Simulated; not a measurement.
## Sharvin conductance of La (P6_3/mmc)

Is La (P6_3/mmc) a good ballistic conductor along one low-index direction?

Main program and level: unnamed code; plane-wave DFT, PBE, fully relativistic PAW files, spin-orbit coupling; ballistic transport by layer matching (Landauer), zero bias.

**1. The structure**

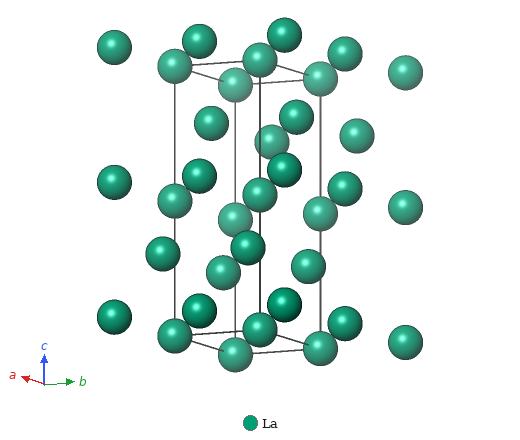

The starting structure, seen from a free direction (lanthanum teal). 2×2×1 cells are drawn. Some periodic images of atoms are drawn too.

**2. Ground state**

A single point of the primitive cell comes first: the pressure and the density of states show where the cell and the Fermi level stand.

The input, input.yaml:

```yaml
crystal:
  lattice:
    - [3.77, 0.0, 0.0]
    - [-1.885, 3.2649157723, 0.0]
    - [0.0, 0.0, 12.159]
  atoms:
    - { symbol: La, position: [0.0, 0.0, 0.0] }
    - { symbol: La, position: [0.0, 0.0, 0.5] }
    - { symbol: La, position: [0.3333333333, 0.6666666667, 0.75] }
    - { symbol: La, position: [0.6666666667, 0.3333333333, 0.25] }
hamiltonian:
  xc: pbe
  pseudopotentials: { kind: paw_fr }
scf:
  occupations: { method: fermi_dirac, width: 0.1 }
magnetization:
  noncollinear: true
  spin_orbit: true
kpoints:
  mp_grid: { grid: [13, 13, 4] }
output:
  dos: { projected: false, e_range: [-8, 6], de: 0.05 }
  forces: true
  stress: true
```

On the command line:

```sh
$ dft run input.yaml --threads 4 --pin off --max-ram 8192MiB --backend cpu --events-out ev --progress --plain --runs-dir out
```

Numbers of over 12 decimals in the logs are rounded to 6 here.

Output:

```text
Engine: dft, x86_64-unknown-linux-gnu
Pseudopotentials: kind: paw_fr
Pseudopotential: La, paw_fr, valence charge 11, recommended cutoff 420 eV (normal), La.paw#standard-fr
Functional definition: PBE
  parameter kappa = 0.804
  parameter beta = 0.066725
  exchange = pbe_x(kappa = kappa, mu = beta*pi^2/3)
  correlation = pbe_c(beta = beta)
non-collinear run that drives no moment, with spin-orbit: no starting moment large enough to seed its density (crystal.atoms[].spin), no starting occupations that ask for one, no magnetisation constraint and no magnetic field, so the semilocal B_xc is pinned to zero
Crystal: 4 atoms, lattice volume = 149.662 Å³
Basis set: ecut = 420 eV, 2933 PW (Γ), exchange–correlation on 54×54×180 points (8 copies of the dense FFT grid, shifted against one another)
Bands: 54, of which v1, the nominal top of the filled ones, is band 44 counted from 1 (43 counted from 0)
Symmetry: 24 space group operations + 24 with time reversal
Magnetic group: BNS 194.264 (UNI 1494), of the structure as read, at distance tolerance 5.3e-5 Å
k-points: 63 of 676
Projection manifold: j_resolved (fully-relativistic pseudo-atomic orbitals)
Non-local potential: La, projectors of the file, l = 0: 3, l = 1: 4, l = 2: 4, l = 3: 6
PAW form: soft (Blöchl's): semilocal exchange-correlation on the pseudo side does not see the compensation charge
PAW one-centre angular grid: La, 590 points (default); XC on 64 Gauss nodes
Initial density: superposition of atomic densities (chi_scale 0.1, normalization cell)
Initial wavefunctions: pseudopotential atomic-orbital guess
Functional: x = pbe(κ = 0.804, μ = 0.219515), c = pbe(β = 0.066725)
SCF iter   1: F=—  HF=-25022.066401 eV  |F-HF|=—  |Δ(HF+E_count)|=         —  Δρ=2.11e-2  dr2=7.70e-1  dr2_m=0.00e0 (ungated)  ethr=3.10e-3  |M|=0.00e0 ∫|m|=0.00e0 μB  |m|>n=0.0e0 m-floor=0.0e0 τ_xc=0.0e0  β_m=0.30  ⟨swp⟩=5.3  Hψ=11146  notcnv=0
preconditioner: auto → Kerker (q_TF=auto, 2.225 Å⁻¹)  [metal: Δε(μ)=0.023 eV  Ē_g=11.924 eV  σ=0.100 eV  W_gap=0.06  n_scr=38 (ndim 8)  ℏωp=18.2 eV  f_vac=0.000  D(μ)=6.28/eV (n_scr^D=52)]
spin=Noncollinear: Kerker preconditioning applied to the charge; magnetization (m_x, m_y, m_z) channels mix plain (no charge-response kernel on spin).
SCF iter   2: F=—  HF=-25021.917494 eV  |F-HF|=—  |Δ(HF+E_count)|=   1.49e-1  Δρ=1.51e-2  dr2=4.06e-1  dr2_m=0.00e0 (ungated)  ethr=1.75e-3  |M|=0.00e0 ∫|m|=0.00e0 μB  |m|>n=0.0e0 m-floor=0.0e0 τ_xc=0.0e0  β_m=0.65  ⟨swp⟩=2.9  Hψ=2231  notcnv=0
SCF iter   3: F=—  HF=-25021.746406 eV  |F-HF|=—  |Δ(HF+E_count)|=   1.71e-1  Δρ=1.58e-3  dr2=3.21e-3  dr2_m=0.00e0 (ungated)  ethr=9.22e-4  |M|=0.00e0 ∫|m|=0.00e0 μB  |m|>n=0.0e0 m-floor=0.0e0 τ_xc=0.0e0  β_m=0.82  ⟨swp⟩=5.6  Hψ=3686  notcnv=0  defer=8
SCF iter   4: F=—  HF=-25021.748147 eV  |F-HF|=—  |Δ(HF+E_count)|=   1.74e-3  Δρ=8.21e-4  dr2=1.39e-3  dr2_m=0.00e0 (ungated)  ethr=7.30e-6  |M|=0.00e0 ∫|m|=0.00e0 μB  |m|>n=0.0e0 m-floor=0.0e0 τ_xc=0.0e0  β_m=0.87  ⟨swp⟩=2.9  Hψ=3678  notcnv=0  defer=4
SCF iter   5: F=—  HF=-25021.747755 eV  |F-HF|=—  |Δ(HF+E_count)|=   3.92e-4  Δρ=1.42e-4  dr2=3.62e-5  dr2_m=0.00e0 (ungated)  ethr=3.15e-6  |M|=0.00e0 ∫|m|=0.00e0 μB  |m|>n=0.0e0 m-floor=0.0e0 τ_xc=0.0e0  β_m=0.93  ⟨swp⟩=2.8  Hψ=3811  notcnv=0
SCF iter   6: F=—  HF=-25021.747673 eV  |F-HF|=—  |Δ(HF+E_count)|=   8.24e-5  Δρ=4.32e-5  dr2=3.57e-6  dr2_m=0.00e0 (ungated)  ethr=8.23e-8  |M|=0.00e0 ∫|m|=0.00e0 μB  |m|>n=0.0e0 m-floor=0.0e0 τ_xc=0.0e0  β_m=0.95  ⟨swp⟩=2.4  Hψ=3213  notcnv=0
SCF iter   7: F=-25021.747672 eV  HF=-25021.747672 eV  |F-HF|=3.51e-8  |Δ(HF+E_count)|=   1.07e-6  Δρ=4.22e-6  dr2=6.15e-8  dr2_m=0.00e0 (ungated)  ethr=2.27e-10  |M|=0.00e0 ∫|m|=0.00e0 μB  |m|>n=0.0e0 m-floor=0.0e0 τ_xc=0.0e0  ⟨swp⟩=11.5  Hψ=11506  notcnv=0
SCF 1 converged in 7 iterations: F = -25021.747672 eV  dr2 = 6.15e-8
  greatest PAW one-centre occupation: 0.974 electrons in one spin orbital (limit 2), on the La atom at site 3 (counted from 0), in its partial waves of l = 0
SCF converged after 7 iterations
Magnetization: |M| = 0.0000 μB,  M = (+0.0000, +0.0000, +0.0000) μB
Absolute magnetization: 0.0000 μB (∫|m|)
  site 0: m = (+0.0000, +0.0000, +0.0000) μB, |m| = 0.0000 μB  (R = 1.54 Å)
  site 1: m = (+0.0000, +0.0000, +0.0000) μB, |m| = 0.0000 μB  (R = 1.54 Å)
  site 2: m = (+0.0000, +0.0000, +0.0000) μB, |m| = 0.0000 μB  (R = 1.54 Å)
  site 3: m = (+0.0000, +0.0000, +0.0000) μB, |m| = 0.0000 μB  (R = 1.54 Å)
Free energy (F): -25021.747672 eV
Harris-Foulkes:  -25021.747672 eV  (|F-HF|=3.51e-8)
Internal energy: -25021.526144 eV  (E = F + TS)
E sigma→0 (E₀):  -25021.636908 eV
Entropy (-TS):   -0.221528 eV (-55.382 meV/atom)
Fermi energy:    10.940154 eV
--- Per-component energies (eV) ---
  E_band       = -187.160453
  E_kinetic    = 771.280226
  E_local      = -1348.354374  (includes V_loc(G=0)·N_el)
  E_nonlocal   = 378.096359
  E_hartree    = 426.577991
  E_xc         = -556.389343
  E_vxc        = -589.000066  (∫ρ·V_xc dr)
  E_paw        = -21683.633221  (= ΣΔE_a)
  E_vpaw       = -252.340092  (= ΣTr[D̂ρ^β])
  E_aug_tail   = -0.000001  (compensation charges beyond the density's cutoff)
  E_ewald      = -3009.103781
  E_smearing   = -0.221528  (= −TS)
  E_closure    = 0.000000  (closes the sum)
  Σ components = -25021.747672   (vs F -25021.747672, Δ=0.00e0)
--- Forces (eV/Å), atoms counted from 1 ---
  atom   1  La     0.00000000    -0.00000000     0.00000000
  atom   2  La     0.00000000    -0.00000000     0.00000000
  atom   3  La    -0.00000000    -0.00000000     0.00000000
  atom   4  La     0.00000000     0.00000000     0.00000000
  max |Σ_I F_I| component: 4.21e-30 eV/Å
--- Stress (GPa, compression-positive) ---
       -0.042154       0.000000       0.000000
        0.000000      -0.042154       0.000000
        0.000000       0.000000      -0.172990
  P = ⅓ Tr σ = -0.0858 GPa (-0.858 kbar)
--- Band table (eV; the first three rows and the last of 63) ---
  k-point 0: bands = [... 40 lower, 11.4306, 11.4306, 11.5540, 11.5540, 12.1380, 12.1380, 12.1697, 12.1697, ... 6 higher]
  k-point 1: bands = [... 40 lower, 11.5037, 11.5037, 11.7709, 11.7709, 11.9708, 11.9708, 12.1567, 12.1567, ... 6 higher]
  k-point 2: bands = [... 40 lower, 11.7194, 11.7194, 11.7194, 11.7194, 12.1314, 12.1314, 12.1314, 12.1314, ... 6 higher]
  k-point 62: bands = [... 40 lower, 10.8357, 10.8357, 10.8851, 10.8851, 10.9134, 10.9134, 10.9938, 10.9938, ... 6 higher]
```

The job ended after 22 s (4 threads of Intel Xeon 6975P-C (Granite Rapids), shared host; peak memory 1.6 GiB; 85 s of CPU time).

The column dr2 measures how far the density is from self-consistency, as an energy; F and HF (Harris–Foulkes) agree once it is small.

Numbers from this step:

```
free energy             : -25021.7477 eV
energy at zero smearing : -25021.6369 eV
Fermi energy            : 10.94 eV
pressure                : -0.08577 GPa
```

The density of states has structure finer than the step of the table below, so its rows give means over 0.5 eV, whole bins alone (the curve runs from -8 to 0.5 eV). Peaks (eV: height): -1.05: 8.52, -0.80: 7.74, 0.05: 9.94.

Cut short of the highest computed levels, where the bands run out. Table of density of states by energy, zero at the Fermi level; means over each step:

```
energy (eV)  density of states (states/eV a cell)
       -3.5                                     0
       -3.0                                 0.149
       -2.5                                 0.427
       -2.0                                 0.948
       -1.5                                  5.63
       -1.0                                  7.49
       -0.5                                  6.42
        0.0                                  6.52
```

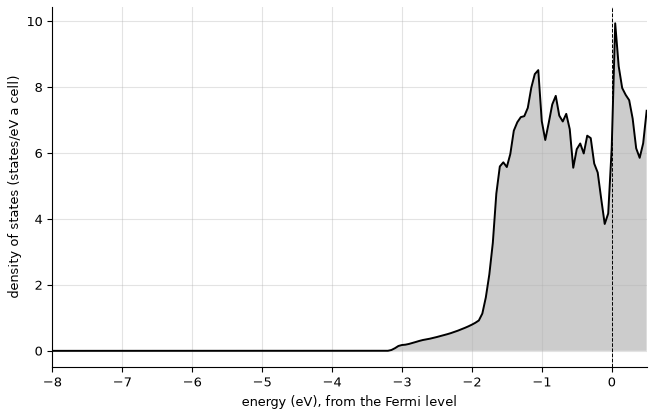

Density of states against energy.

The pressure of -0.086 GPa shows that this functional would shrink the cell, by an amount that the stiffness sets; the lattice is kept as given.

**3. Current along the normal of (001)**

The cell is set up so that its first two vectors span the (001) plane. A perfect crystal passes every channel, so the count of right-moving states at the Fermi level is the result. The mesh across the current, 22×22, is finer than the density's, because channels open and close sharply across the zone. Energies from -0.27 to 0.27 eV in steps of 0.036 eV cover the slope of the Fermi function at 300 K, so the program can form a conductance.

input.yaml, the sections that differ from step 2:

```yaml
crystal:
  lattice:
    - [3.77, 0.0, 0.0]
    - [-1.885, 3.2649157723, 0.0]
    - [0.0, 0.0, 12.159]
  atoms:
    - { symbol: La, position: [0.0, 0.0, 0.0] }
    - { symbol: La, position: [0.3333333333, 0.6666666667, 0.25] }
    - { symbol: La, position: [0.0, 0.0, 0.5] }
    - { symbol: La, position: [0.6666666667, 0.3333333333, 0.75] }
kpoints:
  mp_grid: { grid: [12, 12, 4] }
output:
  transmission:
    leads: [[0, 0]]
    kmesh: [22, 22]
    e_range: [-0.27, 0.27]
    de: 0.036
# hamiltonian, scf, magnetization: as in step 2
```

Output:

```text
[...]
Crystal: 4 atoms, lattice volume = 149.662 Å³
Basis set: ecut = 420 eV, 2933 PW (Γ)
Bands: 54, of which v1, the nominal top of the filled ones, is band 44 counted from 1 (43 counted from 0)
Symmetry: 24 space group operations + 24 with time reversal
[...]
k-points: 57 of 576
Projection manifold: j_resolved (fully-relativistic pseudo-atomic orbitals)
[...]
SCF iter   1: F=—  HF=-25022.067781 eV  |F-HF|=—  |Δ(HF+E_count)|=         —  Δρ=2.12e-2  dr2=7.70e-1  dr2_m=0.00e0 (ungated)  ethr=3.10e-3  |M|=0.00e0 ∫|m|=0.00e0 μB  |m|>n=0.0e0 m-floor=0.0e0 τ_xc=0.0e0  β_m=0.30  ⟨swp⟩=5.3  Hψ=10142  notcnv=0
[...]
SCF iter   7: F=-25021.748772 eV  HF=-25021.748772 eV  |F-HF|=1.79e-8  |Δ(HF+E_count)|=   9.93e-7  Δρ=4.29e-6  dr2=4.22e-8  dr2_m=0.00e0 (ungated)  ethr=2.27e-10  |M|=0.00e0 ∫|m|=0.00e0 μB  |m|>n=0.0e0 m-floor=0.0e0 τ_xc=0.0e0  ⟨swp⟩=9.5  Hψ=8282  notcnv=0
SCF 1 converged in 7 iterations: F = -25021.748772 eV  dr2 = 4.22e-8
[...]
transmission: 90 of 780 steps passed
transmission: 165 of 780 steps passed
[...]
transmission: 780 of 780 steps passed
SCF converged after 7 iterations
Magnetization: |M| = 0.0000 μB,  M = (+0.0000, +0.0000, +0.0000) μB
Absolute magnetization: 0.0000 μB (∫|m|)
  site 0: m = (+0.0000, +0.0000, +0.0000) μB, |m| = 0.0000 μB  (R = 1.54 Å)
  site 1: m = (+0.0000, +0.0000, +0.0000) μB, |m| = 0.0000 μB  (R = 1.54 Å)
  site 2: m = (+0.0000, +0.0000, +0.0000) μB, |m| = 0.0000 μB  (R = 1.54 Å)
  site 3: m = (+0.0000, +0.0000, +0.0000) μB, |m| = 0.0000 μB  (R = 1.54 Å)
Free energy (F): -25021.748772 eV
[...]
Internal energy: -25021.530101 eV  (E = F + TS)
E sigma→0 (E₀):  -25021.639437 eV
Entropy (-TS):   -0.218672 eV (-54.668 meV/atom)
Fermi energy:    10.939716 eV
[...]
--- Band table (eV; the first three rows and the last of 57) ---
  k-point 0: bands = [... 40 lower, 11.4307, 11.4307, 11.5536, 11.5536, 12.1377, 12.1377, 12.1689, 12.1689, ... 6 higher]
  k-point 1: bands = [... 40 lower, 11.5037, 11.5037, 11.7706, 11.7706, 11.9706, 11.9706, 12.1565, 12.1565, ... 6 higher]
  k-point 2: bands = [... 40 lower, 11.7194, 11.7194, 11.7194, 11.7194, 12.1311, 12.1311, 12.1311, 12.1311, ... 6 higher]
  k-point 56: bands = [... 40 lower, 10.8442, 10.8442, 10.8725, 10.8725, 10.9532, 10.9532, 11.0054, 11.0054, ... 6 higher]
--- Transmission ---
  basis      : 109 plane waves across, 15 finite elements along
  points     : 52, standing for a mesh of 22 x 22
  filling    : by the input's occupations and mesh, since the crystals that have channels conduct as metals do. If one of these is a semiconductor, that mesh has misplaced its level
  energies   : 16 from -0.270000 to 0.270000 eV about the Fermi level, 0.036000 eV apart; the leads are filled to 0.000000 eV, and channels, transmission and decay are at 0.018000 eV
  crystal 0  : La4, at the sites [0, 0], period 12.1590 Å: whole cells are its period
    offset         : up to 0.0000 Å between an atom of the period and one for which it stands
    filled         : 16.8 meV under the level at which it is neutral
    channels       : 2.045455e0 of both spins
    conductance    : 5.6643e14 S/m² at 300 K; may be off by some 0.1 % by where its bands' edges are placed, 10.9 % from the k-mesh, 6.7 % from the distance to neutral
    slowest decay  : 0.0215 /Å at (0.2727, 0.2273)
```

Wall time 5.7 min (4 threads); peak memory 1.6 GiB.

Numbers from this step:

- free energy: -25021.7488 eV
- energy at zero smearing: -25021.6394 eV
- cell area: 12.31 Å²
- ballistic conductance of the lead: 5.66e14 S/m²
- estimated errors of the lead's conductance: 0.1, 10.9, 6.7 % (band edges, k-mesh, distance from neutral)
- lead conductance per cell: 0.8998 G₀

Both spins together. Open channels, zone mean, lead against energy, zero at the Fermi level:

```
energy (eV)  open channels, zone mean, lead
     -0.270                            1.71
     -0.234                            1.31
     -0.198                            1.57
     -0.162                            1.55
     -0.126                            1.35
     -0.090                           0.979
     -0.054                            1.35
     -0.018                            1.60
      0.018                            2.05
      0.054                            2.10
      0.090                            2.37
      0.126                            2.49
      0.162                            2.34
      0.198                            2.37
      0.234                            2.37
      0.270                            2.02
```

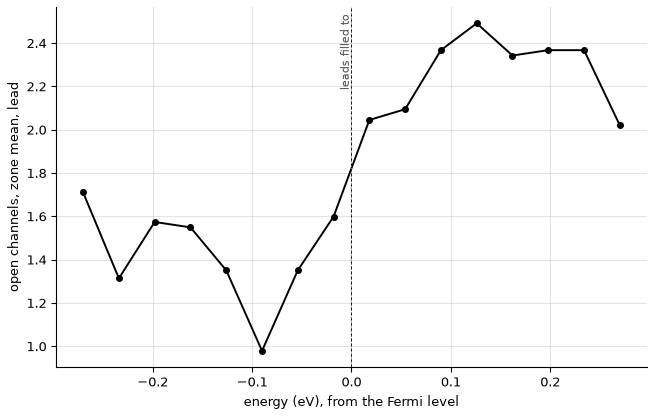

Open channels, zone mean, lead, plotted against energy.

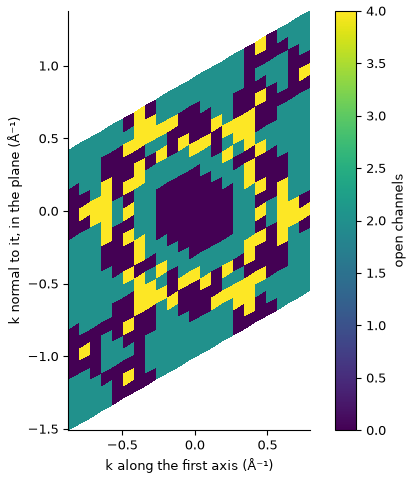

Open channels over k1 and k2. At -0.0180 eV from the Fermi level (the log's summary may quote the solved energy on the other side of it), spin spinor.

(Part 1 of 2 ends here.)

[Logs are printed without paths, hosts, clocks, repeated set-up lines and the standing remarks that a program may print on its own settings, such as how far it seeks lower states.]

[Hosts, paths, dates, database ids (printed as entryN), source tags and the programs' standing remarks are cut or masked in the printed files.]
